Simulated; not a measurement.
# Cu: single-point calculation

The run: single-point calculation of Cu (Cmme, 2 atoms in the cell). Method and program: DFT, PBEsol, plane waves, PAW, no spin polarisation.

The structure derives from a Materials Project entry. Figures and captions count atoms from 1; the log counts them from 0 in places.

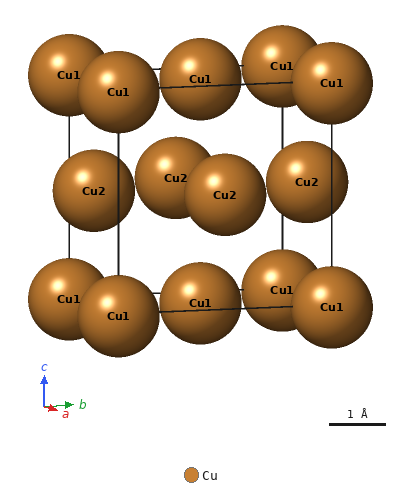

*The structure as given in the input (spheres-only view of the cell 2 times as large as that of the calculation, set on its symmetry axes, seen slightly off an axis; atoms are numbered from 1 in the order of the input). An atom can appear more than once, as a periodic image.*

## Input
```yaml
crystal:
  lattice:
    - [-1.4450917219, 1.4450917219, 1.3600072129]
    - [1.4450917219, -1.4450917219, 1.3600072129]
    - [2.8901834438, 2.8901834438, 0.0]
  atoms:
    - { symbol: Cu, position: [0.0, 0.0, 0.0110096144] }
    - { symbol: Cu, position: [0.5, 0.5, 0.4889903856] }
basis:
  ecutwfc: 420
  xc_grid: 4
kpoints:
  mp_grid: { grid: [26, 26, 14] }
hamiltonian:
  xc: pbesol
scf:
  occupations: { method: gaussian, width: 0.15 }
output:
  forces: true
  eigenvalues: true
  stress: true
```

Launched with:
```bash
dft run input.yaml --threads 2 --pin off --max-ram 5120MiB --backend cpu --events-out ev --progress --plain --runs-dir out
```

## The program's output
```
Engine: dft, x86_64-unknown-linux-gnu
Pseudopotentials: kind: paw
Pseudopotential: Cu, paw, valence charge 19, recommended cutoff 420 eV (normal), Cu.paw
Functional definition: PBEsol
  exchange = pbesol_x
  correlation = pbesol_c
Crystal: 2 atoms, lattice volume = 22.721 Å³
Basis set: ecut = 420 eV, 451 PW (Γ), exchange–correlation on 72×72×120 points (64 copies of the dense FFT grid, shifted against one another)
Bands: 23, of which v1, the nominal top of the filled ones, is band 19 counted from 1 (18 counted from 0)
Symmetry: 8 space group operations
Space group: Cmme (ITA 67), of the structure as read, at distance tolerance 2.8e-5 Å
k-points: 1464 of 9464
Non-local potential: Cu, projectors of the file, l = 0: 3, l = 1: 2, l = 2: 3, l = 3: 1
PAW form: soft (Blöchl's): semilocal exchange-correlation on the pseudo side does not see the compensation charge
PAW frozen core: Cu, regenerated for the run's functional, and the local potential with it (the file was generated under x = pbe(κ = 0.804, μ = 0.2195149727645171), c = pbe(β = 0.06672455060314922))
PAW one-centre angular grid: Cu, 590 points (default); XC on 64 Gauss nodes
Initial density: superposition of atomic densities (neutral atoms: chi_scale 0, normalization atom), corrected by the library's trained network
Initial wavefunctions: pseudopotential atomic-orbital guess
Functional: x = pbesol(κ = 0.804, μ = 0.12345679012345678), c = pbesol(β = 0.046)
SCF iter   1: F=—  HF=-13177.451863 eV  |F-HF|=—  |Δ(HF+E_count)|=         —  Δρ=2.17e-2  dr2=5.50e-2  ethr=1.77e-3  ⟨swp⟩=5.0  Hψ=123930  notcnv=0
preconditioner: auto → none  [metal: Δε(μ)=0.004 eV  Ē_g=10.983 eV  σ=0.150 eV  W_gap=0.02  n_scr=6 (ndim 8)  ℏωp=36.5 eV  f_vac=0.000  D(μ)=0.68/eV (n_scr^D=2)  sad-step TF]
SCF iter   2: F=—  HF=-13177.440125 eV  |F-HF|=—  |Δ(HF+E_count)|=   1.17e-2  Δρ=5.22e-3  dr2=3.57e-3  ethr=1.45e-4  ⟨swp⟩=2.3  Hψ=60115  notcnv=0  defer=27
SCF iter   3: F=—  HF=-13177.439400 eV  |F-HF|=—  |Δ(HF+E_count)|=   7.25e-4  Δρ=1.40e-3  dr2=2.57e-4  ethr=9.40e-6  ⟨swp⟩=1.1  Hψ=33623  notcnv=0  defer=29
SCF iter   4: F=—  HF=-13177.439304 eV  |F-HF|=—  |Δ(HF+E_count)|=   9.61e-5  Δρ=1.22e-4  dr2=9.59e-6  ethr=6.77e-7  ⟨swp⟩=2.6  Hψ=49500  notcnv=0  defer=29
SCF iter   5: F=—  HF=-13177.439305 eV  |F-HF|=—  |Δ(HF+E_count)|=   4.01e-7  Δρ=4.72e-5  dr2=1.02e-7  ethr=2.52e-8  ⟨swp⟩=2.0  Hψ=47714  notcnv=0  defer=29
SCF iter   6: F=-13177.439305 eV  HF=-13177.439305 eV  |F-HF|=9.30e-10  |Δ(HF+E_count)|=   3.11e-7  Δρ=6.60e-6  dr2=3.15e-9  ethr=2.63e-10  ⟨swp⟩=5.6  Hψ=150287  notcnv=0
SCF 1 converged in 6 iterations: F = -13177.439305 eV  dr2 = 3.15e-9
  greatest PAW one-centre occupation: 1.000 electrons in one spin orbital (limit 2), on the Cu atom at site 1 (counted from 0), in its partial waves of l = 0
```

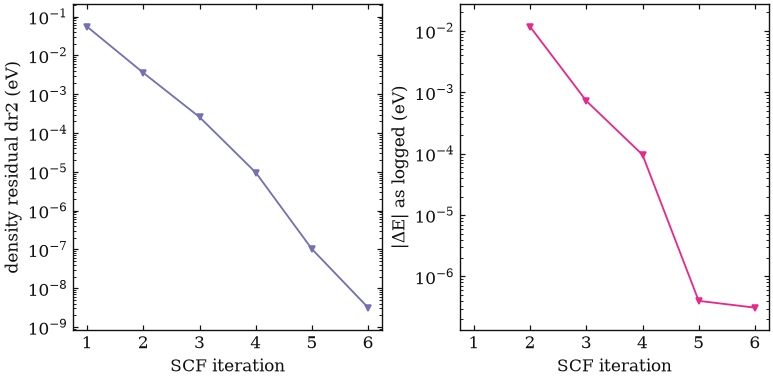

*Convergence of the self-consistent field: density residual dr2 and size of the energy change against the SCF iteration.*

The residual falls at every step.

```
SCF converged after 6 iterations
Free energy (F): -13177.439305 eV
Harris-Foulkes:  -13177.439305 eV  (|F-HF|=9.30e-10)
Internal energy: -13177.431608 eV  (E = F + TS)
E sigma→0 (E₀):  -13177.435456 eV
Entropy (-TS):   -0.007697 eV (-3.849 meV/atom)
Fermi energy:    17.438151 eV
--- Per-component energies (eV) ---
  E_band       = -694.461781
  E_kinetic    = 601.310784
  E_local      = -7976.413537  (includes V_loc(G=0)·N_el)
  E_nonlocal   = 782.617629
  E_hartree    = 3513.614575
  E_xc         = -178.740338
  E_vxc        = -231.695854  (∫ρ·V_xc dr)
  E_paw        = -3251.964879  (= ΣΔE_a)
  E_vpaw       = -897.507276  (= ΣTr[D̂ρ^β])
  E_aug_tail   = 0.000460  (compensation charges beyond the density's cutoff)
  E_ewald      = -6668.268707
  E_core_change = 0.412404  (= ΣΔE_core)
  E_smearing   = -0.007697  (= −TS)
  E_closure    = -0.000000  (closes the sum)
  Σ components = -13177.439305   (vs F -13177.439305, Δ=0.00e0)
--- Forces (eV/Å), atoms counted from 1 ---
  atom   1  Cu    -0.52347687    -0.52347687     0.00000000
  atom   2  Cu     0.52347687     0.52347687     0.00000000
  max |Σ_I F_I| component: 0.00e0 eV/Å
--- Stress (GPa, compression-positive) ---
        0.826826       0.688760      -0.000000
        0.688760       0.826826       0.000000
        0.000000       0.000000       1.096401
  P = ⅓ Tr σ = 0.9167 GPa (9.167 kbar)
--- Band table (eV; the first three rows and the last of 1464) ---
  k-point 0: bands = ["-94.9237", "-94.9043", "-52.5053", "-52.4212", "-52.3754", "-52.3713", "-52.3681", "-52.3664", "7.6855", "12.0994", "13.6641", "14.0555", "14.2972", "14.3278", "15.0815", "15.1596", "15.3611", "15.4393", "16.0893", "16.3947", "21.5116", "36.2871", "36.5921"]
  k-point 1: bands = ["-94.9235", "-94.9045", "-52.5038", "-52.4207", "-52.3758", "-52.3713", "-52.3697", "-52.3665", "7.7339", "12.0744", "13.6717", "14.0564", "14.3159", "14.3197", "15.0727", "15.1486", "15.3614", "15.4380", "16.0646", "16.1644", "21.8665", "36.3422", "36.6678"]
  k-point 2: bands = ["-94.9229", "-94.9051", "-52.4992", "-52.4193", "-52.3772", "-52.3743", "-52.3711", "-52.3666", "7.8786", "11.9877", "13.6939", "14.0575", "14.2958", "14.3712", "15.0368", "15.1176", "15.3622", "15.4341", "15.6486", "15.9925", "22.7772", "36.5073", "36.8928"]
  k-point 1463: bands = ["-94.9009", "-94.8943", "-52.4937", "-52.4834", "-52.4520", "-52.4383", "-52.4323", "-52.4029", "12.8724", "12.8973", "13.1268", "13.4688", "14.4269", "14.8708", "14.9056", "14.9547", "15.9551", "16.0132", "20.0627", "20.6587", "22.2620", "22.3532", "30.3501"]
```

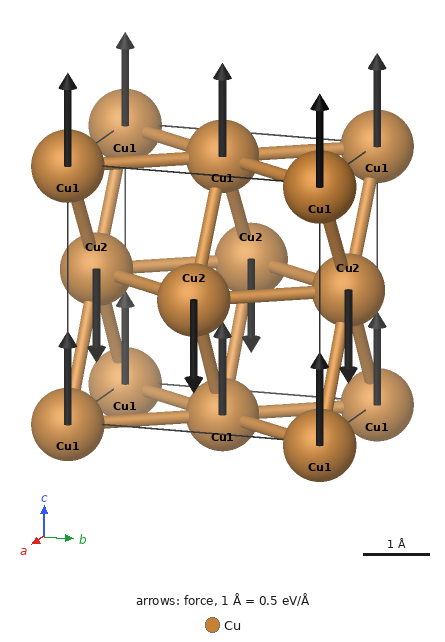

*Forces on the atoms as black arrows (ball-and-stick view of the cell 2 times as large as that of the calculation, set on its symmetry axes, seen slightly off an axis; atoms are numbered from 1 in the order of the input).*

The largest act on Cu1, Cu2 (0.74 eV/Å). The geometry is not a stationary point of this energy.

## Results in brief

| quantity | value |
| --- | --- |
| outcome | converged |
| space group (tolerance 0.01 Å) | Cmme (67) |
| electrons treated | 38 |
| free energy | −13177.4393 eV |
| Fermi energy | 17.438 eV |
| gap on the k-point mesh | none (metallic) |
| pressure | 0.92 GPa |
| largest force (length of the vector) | 0.740 eV/Å |
| hardware | 2 threads of Intel Xeon @ 2.50GHz (Skylake/Cascade Lake), 189 GiB of memory available, shared host |
| wall time | 39 s (CPU time 75 s) |
| peak memory | 0.89 GiB |

## Remarks

Settings chosen away from the usual ones: basis.xc_grid set to 4.
